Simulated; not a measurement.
# C₂H₈Sn: one molecule under many settings

Aim: run C₂H₈Sn under a spread of inputs, and see what each costs and gives.

Method: the settings change from run to run; program: unnamed code, Gaussian basis.

## (1) The geometry

The structure was relaxed beforehand with PBE0-D4 in a triple-zeta def2 set. Sn takes a core potential in def2 sets; no spin-orbit term is included.

SMILES `C[CH2][SnH3]`, 11 atoms, charge 0, spin multiplicity 1.

Atoms are counted from 1 here; the program's logs count them from 0.

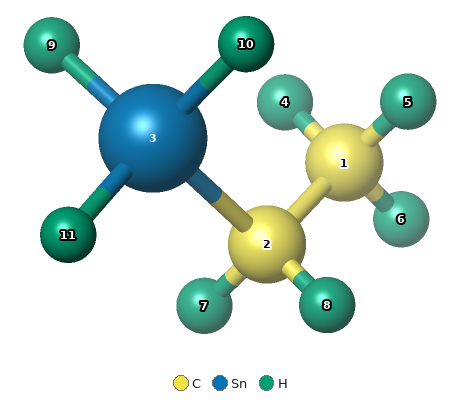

The geometry (carbon yellow, tin blue, hydrogen teal); atoms are numbered from 1 in the order of the file.

## (2) wB97M-V/def2-SVP

Set apart from the defaults: unrestricted orbitals.

in.yaml reads:

```yaml
crystal:
  periodic: [false, false, false]
  atoms:
    - {symbol: C, position_ang: [-1.069783, 1.024463, -0.248936]}
    - {symbol: C, position_ang: [-0.569471, -0.405192, -0.394084]}
    - {symbol: Sn, position_ang: [1.369053, -0.715758, 0.483289]}
    - {symbol: H, position_ang: [-1.157422, 1.317680, 0.800556]}
    - {symbol: H, position_ang: [-0.397160, 1.739176, -0.730446]}
    - {symbol: H, position_ang: [-2.056849, 1.150118, -0.704498]}
    - {symbol: H, position_ang: [-1.255844, -1.111620, 0.079180]}
    - {symbol: H, position_ang: [-0.498184, -0.691609, -1.446231]}
    - {symbol: H, position_ang: [1.311151, -0.345802, 2.153066]}
    - {symbol: H, position_ang: [2.510788, 0.318135, -0.262284]}
    - {symbol: H, position_ang: [1.879117, -2.336593, 0.291090]}
basis:
  gaussian: {orbitals: def2-SVP}
magnetization: {spin_polarized: true, initial_magnetization: 0}
hamiltonian: {xc: {name: wB97M-V}}
output: {forces: true}
```

Command:

```console
$ dft run in.yaml --threads 4 --pin off --events-out ev --progress --plain --max-ram 10444MiB
```

Log, shortened:

```text
Functional definition: wB97M-V
  name "wB97M-V"
  cite "Mardirossian & Head-Gordon, J. Chem. Phys. 144, 214110 (2016) doi:10.1063/1.4952647"
  cite "Becke, J. Chem. Phys. 107, 8554 (1997) doi:10.1063/1.475007"
  cite "Vydrov & Van Voorhis, J. Chem. Phys. 133, 244103 (2010) doi:10.1063/1.3521275"
  # Of w^i u^j: cxij and so on, Table III.
[...]
  gx(w, u) = 1 - cx + cx01*u + cx10*w
  gss(w, u) = css00 + css04*u^4 + css10*w + css20*w^2 + css43*w^4*u^3
  gos(w, u) = cos00 + cos10*w + (cos20 + cos21*u)*w^2 + (cos60 + cos61*u)*w^6
[...]
      + integral(e_c_pw_mod_opposite_spin*gos(b97_w_opposite, b97_u_opposite)) + vv10(b, c)
1046 factors; integrals over basis functions are off by at most 1.5e-3 eV
303 factors; integrals over basis functions are off by at most 7.3e-6 eV
[...]
mean field -8030.24406999 eV, -295.1060264771 hartree, gradient 6.9e-5 eV, S^2 0.000000; 0 other end points of the search recorded, 0 dependent functions left out
[...]
reference -8030.24411901 eV, -295.1060282786 hartree; 21, 21 occupied and 73, 73 virtual orbitals, 1046 factors
Total energy: -8030.24411901 eV, -295.1060282786 hartree
Atom 0 at    -1.069783     1.024463    -0.248936 Å, force    -0.000459    -0.118252    -0.032752 eV/Å
Atom 1 at    -0.569471    -0.405192    -0.394084 Å, force     0.207976     0.082697     0.126047 eV/Å
Atom 2 at     1.369053    -0.715758     0.483289 Å, force     0.101862    -0.028115     0.042854 eV/Å
Atom 3 at    -1.157422     1.317680     0.800556 Å, force    -0.027976     0.085584     0.246911 eV/Å
Atom 4 at    -0.397160     1.739176    -0.730446 Å, force     0.150252     0.184380    -0.111895 eV/Å
Atom 5 at    -2.056849     1.150118    -0.704498 Å, force    -0.215893     0.050633    -0.093296 eV/Å
Atom 6 at    -1.255844    -1.111620     0.079180 Å, force    -0.182032    -0.180809     0.091135 eV/Å
Atom 7 at    -0.498184    -0.691609    -1.446231 Å, force    -0.008279    -0.084496    -0.258648 eV/Å
Atom 8 at     1.311151    -0.345802     2.153066 Å, force    -0.004460    -0.001168    -0.011754 eV/Å
Atom 9 at     2.510788     0.318135    -0.262284 Å, force    -0.011401    -0.005000     0.002193 eV/Å
Atom 10 at     1.879117    -2.336593     0.291090 Å, force    -0.009590     0.014547    -0.000794 eV/Å
Dipole moment:    -0.157008     0.017571    -0.073155 e Å
```

Run time: 7 s. Hardware: 4 threads of Arm Neoverse V1, shared host; peak memory 0.45 GiB.

Largest force 0.272 eV/Å, dipole 0.84 D, ⟨S²⟩ 0.000.

## (3) PBEsol/def2-TZVP

This run has coordinates scaled by 1.25, the search for lower states set to light.

in.yaml reads:

```yaml
crystal:
  periodic: [false, false, false]
  atoms:
    - {symbol: C, position_ang: [-1.337228, 1.280579, -0.311170]}
    - {symbol: C, position_ang: [-0.711838, -0.506490, -0.492605]}
    - {symbol: Sn, position_ang: [1.711317, -0.894698, 0.604111]}
    - {symbol: H, position_ang: [-1.446777, 1.647100, 1.000695]}
    - {symbol: H, position_ang: [-0.496450, 2.173970, -0.913058]}
    - {symbol: H, position_ang: [-2.571061, 1.437647, -0.880623]}
    - {symbol: H, position_ang: [-1.569805, -1.389526, 0.098975]}
    - {symbol: H, position_ang: [-0.622730, -0.864511, -1.807788]}
    - {symbol: H, position_ang: [1.638939, -0.432252, 2.691332]}
    - {symbol: H, position_ang: [3.138485, 0.397669, -0.327855]}
    - {symbol: H, position_ang: [2.348896, -2.920741, 0.363862]}
basis:
  gaussian: {orbitals: def2-TZVP}
hamiltonian: {xc: {name: PBEsol}}
scf: {lower_state_search: light}
output: {forces: true}
```

Launched as before.

Log, shortened:

```text
Functional definition: PBEsol
  name "PBEsol"
  cite "Perdew et al., Phys. Rev. Lett. 100, 136406 (2008) doi:10.1103/PhysRevLett.100.136406"
  cite "Perdew, Burke & Ernzerhof, Phys. Rev. Lett. 77, 3865 (1996) doi:10.1103/PhysRevLett.77.3865"
  parent pbesol
[...]
1100 factors; their error is unknown
[...]
mean field -8008.35142875 eV, -294.3014867509 hartree, gradient 4.6e-5 eV, S^2 0.000000; 0 other end points of the search recorded, 0 dependent functions left out
[...]
reference -8008.35148956 eV, -294.3014889857 hartree; 21, 21 occupied and 139, 139 virtual orbitals, 1100 factors
Total energy: -8008.35148956 eV, -294.3014889857 hartree
Atom 0 at    -1.337228     1.280579    -0.311170 Å, force    -0.147504     0.696964     0.118649 eV/Å
Atom 1 at    -0.711838    -0.506490    -0.492605 Å, force    -1.753980    -0.235303    -0.935935 eV/Å
Atom 2 at     1.711317    -0.894698     0.604111 Å, force    -0.061301     0.167323     0.015688 eV/Å
Atom 3 at    -1.446777     1.647100     1.000695 Å, force     0.395785    -1.303873    -4.050327 eV/Å
Atom 4 at    -0.496450     2.173970    -0.913058 Å, force    -2.524151    -2.922719     1.829812 eV/Å
Atom 5 at    -2.571061     1.437647    -0.880623 Å, force     3.799039    -0.662323     1.704178 eV/Å
Atom 6 at    -1.569805    -1.389526     0.098975 Å, force     2.602672     2.783854    -1.699348 eV/Å
Atom 7 at    -0.622730    -0.864511    -1.807788 Å, force    -0.220520     1.218799     3.984654 eV/Å
Atom 8 at     1.638939    -0.432252     2.691332 Å, force     0.089122    -0.499810    -2.208473 eV/Å
Atom 9 at     3.138485     0.397669    -0.327855 Å, force    -1.500057    -1.379333     0.991147 eV/Å
Atom 10 at     2.348896    -2.920741     0.363862 Å, force    -0.679106     2.136422     0.249955 eV/Å
Dipole moment:    -0.205441     0.045840    -0.089429 e Å
```

It took 1.4 s on 4 threads of Arm Neoverse V1, shared host.

Largest force 4.273 eV/Å, dipole 1.10 D.

## (4) PBE/def2-mTZVPP

This run has multiplicity 3, D4 dispersion.

in.yaml reads:

```yaml
crystal:
  periodic: [false, false, false]
  atoms:
    - {symbol: C, position_ang: [-1.069783, 1.024463, -0.248936]}
    - {symbol: C, position_ang: [-0.569471, -0.405192, -0.394084]}
    - {symbol: Sn, position_ang: [1.369053, -0.715758, 0.483289]}
    - {symbol: H, position_ang: [-1.157422, 1.317680, 0.800556]}
    - {symbol: H, position_ang: [-0.397160, 1.739176, -0.730446]}
    - {symbol: H, position_ang: [-2.056849, 1.150118, -0.704498]}
    - {symbol: H, position_ang: [-1.255844, -1.111620, 0.079180]}
    - {symbol: H, position_ang: [-0.498184, -0.691609, -1.446231]}
    - {symbol: H, position_ang: [1.311151, -0.345802, 2.153066]}
    - {symbol: H, position_ang: [2.510788, 0.318135, -0.262284]}
    - {symbol: H, position_ang: [1.879117, -2.336593, 0.291090]}
basis:
  gaussian: {orbitals: def2-mTZVPP}
magnetization: {spin_polarized: true, initial_magnetization: 2}
hamiltonian: {xc: {name: PBE}, dispersion: d4}
```

Same command.

Log:

```text
Functional definition: PBE
  name "PBE"
  cite "Perdew, Burke & Ernzerhof, Phys. Rev. Lett. 77, 3865 (1996) doi:10.1103/PhysRevLett.77.3865"
  parent pbe
  parameter kappa = 0.804
  parameter beta = 0.06672455060314922
  exchange = pbe_x(kappa = kappa, mu = beta*pi^2/3)
  correlation = pbe_c(beta = beta)
1209 factors; their error is unknown
mean field evaluation 1: about -8009.9045 eV, gradient 5.5e1 eV
mean field evaluation 2: about -7915.8820 eV, gradient 1.2e2 eV
mean field evaluation 4: about -8018.6760 eV, gradient 2.7e1 eV
mean field evaluation 8: about -8026.3433 eV, gradient 1.3e0 eV
mean field evaluation 16: about -8026.3347 eV, gradient 3.5e-3 eV
mean field evaluation 32: about -8023.1151 eV, gradient 1.1e1 eV
mean field -8026.33467665 eV, -294.9623589217 hartree, gradient 3.1e-5 eV, S^2 2.002428; 6 other end points of the search recorded, 0 dependent functions left out
reference -8026.33473831 eV, -294.9623611878 hartree; 22, 20 occupied and 92, 94 virtual orbitals, 1209 factors
Total energy: -8026.52484644 eV, -294.9693475327 hartree
```

Run time: 3.6 s. Hardware: 4 threads of Arm Neoverse V1, shared host.

⟨S²⟩ 2.002.

## (5) B3LYP/def2-mTZVPP

Set apart from the defaults: atoms shaken by 0.08 Å.

in.yaml reads:

```yaml
crystal:
  periodic: [false, false, false]
  atoms:
    - {symbol: C, position_ang: [-1.063161, 1.037772, -0.308118]}
    - {symbol: C, position_ang: [-0.628317, -0.547872, -0.520219]}
    - {symbol: Sn, position_ang: [1.212179, -0.786310, 0.557470]}
    - {symbol: H, position_ang: [-1.038400, 1.317686, 0.799636]}
    - {symbol: H, position_ang: [-0.446180, 1.756695, -0.755552]}
    - {symbol: H, position_ang: [-2.119933, 1.156128, -0.733047]}
    - {symbol: H, position_ang: [-1.291223, -1.121231, -0.002794]}
    - {symbol: H, position_ang: [-0.552550, -0.785850, -1.350215]}
    - {symbol: H, position_ang: [1.412992, -0.303696, 2.122369]}
    - {symbol: H, position_ang: [2.647687, 0.401992, -0.315760]}
    - {symbol: H, position_ang: [1.761647, -2.328644, 0.329145]}
basis:
  gaussian: {orbitals: def2-mTZVPP}
hamiltonian: {xc: {name: B3LYP}}
output: {forces: true}
```

The command is unchanged.

Log, shortened:

```text
Functional definition: B3LYP
  name "B3LYP"
  cite "Stephens, Devlin, Chabalowski & Frisch, J. Phys. Chem. 98, 11623 (1994) doi:10.1021/j100096a001"
  cite "Becke, Phys. Rev. A 38, 3098 (1988) doi:10.1103/PhysRevA.38.3098"
  cite "Lee, Yang & Parr, Phys. Rev. B 37, 785 (1988) doi:10.1103/PhysRevB.37.785"
  cite "Vosko, Wilk & Nusair, Can. J. Phys. 58, 1200 (1980) doi:10.1139/p80-159"
[...]
1162 factors; integrals over basis functions are off by at most 1.3e-3 eV
[...]
mean field -8035.80084704 eV, -295.3102342672 hartree, gradient 1.5e-5 eV, S^2 0.000000; 0 other end points of the search recorded, 0 dependent functions left out
[...]
reference -8035.80115449 eV, -295.3102455657 hartree; 21, 21 occupied and 93, 93 virtual orbitals, 1162 factors
Total energy: -8035.80115449 eV, -295.3102455657 hartree
Atom 0 at    -1.063161     1.037772    -0.308118 Å, force    -2.070926    -2.346856     1.053831 eV/Å
Atom 1 at    -0.628317    -0.547872    -0.520219 Å, force     0.120773     8.101505    13.811137 eV/Å
Atom 2 at     1.212179    -0.786310     0.557470 Å, force     2.225784     1.640239    -2.016188 eV/Å
Atom 3 at    -1.038400     1.317686     0.799636 Å, force    -0.412998    -0.572769    -1.339703 eV/Å
Atom 4 at    -0.446180     1.756695    -0.755552 Å, force     1.140200     0.695869    -1.074636 eV/Å
Atom 5 at    -2.119933     1.156128    -0.733047 Å, force     1.325206     0.060029     0.771527 eV/Å
Atom 6 at    -1.291223    -1.121231    -0.002794 Å, force    -2.131387    -1.613035     1.259446 eV/Å
Atom 7 at    -0.552550    -0.785850    -1.350215 Å, force     1.365022    -3.895745   -14.246031 eV/Å
Atom 8 at     1.412992    -0.303696     2.122369 Å, force    -0.299920     0.204867     0.915568 eV/Å
Atom 9 at     2.647687     0.401992    -0.315760 Å, force    -1.634192    -1.308497     0.859919 eV/Å
Atom 10 at     1.761647    -2.328644     0.329145 Å, force     0.372440    -0.965608     0.005131 eV/Å
Dipole moment:    -0.380136    -0.059920     0.043549 e Å
```

It took 1.7 s on 4 threads of Arm Neoverse V1, shared host.

Largest force 16.012 eV/Å, dipole 1.86 D.

(Continued in part 2 of 2.)
